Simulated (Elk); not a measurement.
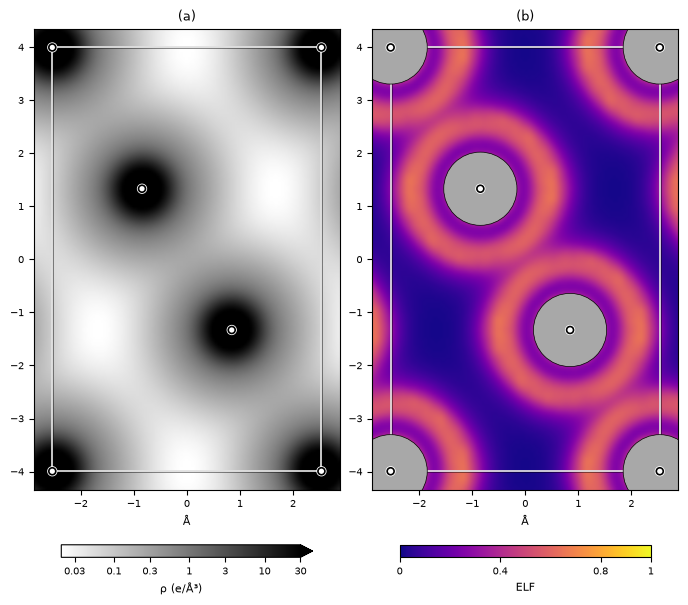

Figure. Te. (a) total electron density; (b) ELF on the (110) plane of the conventional cell. Circles mark the nuclei in the plane (Te). Grey discs cover the atomic cores in the ELF map.

Space group R-3m; a structure from a database of computed crystals, not necessarily the ambient phase.

All numbers below come from Elk, Elk Kohn-Sham DFT of a periodic cell, PBE, APW+lo with extra local orbitals.

```cif
data_structure
_symmetry_space_group_name_H-M 'P 1'
_symmetry_Int_Tables_number 1
_cell_length_a 4.6118
_cell_length_b 4.6118
_cell_length_c 5.0729
_cell_angle_alpha 90.000
_cell_angle_beta 90.000
_cell_angle_gamma 120.000
_cell_volume 93.44
loop_
_atom_site_label
_atom_site_type_symbol
_atom_site_fract_x
_atom_site_fract_y
_atom_site_fract_z
_atom_site_occupancy
Te1 Te 0.33333 0.66667 0.16667 1
Te2 Te 0.00000 0.00000 0.50000 1
Te3 Te 0.66667 0.33333 0.83333 1
```

### Read the bonding off the picture.

- The plane passes through Te nuclei.
- Te–Te (3.15 Å): ρ is about 0.25 e/Å³ halfway; the ELF peaks at about 0.60 in the valence shell of Te, 1.3 Å from its nucleus, and is about 0.45 at the midpoint.
- Between the atoms the lowest density in this plane is 0.02 e/Å³.

Time and hardware: the PBE single point behind this took 8.8 s on 4 threads of Intel Xeon 6975P-C (Granite Rapids). The command was `OMP_NUM_THREADS=4 elk`. The host was shared with other jobs.
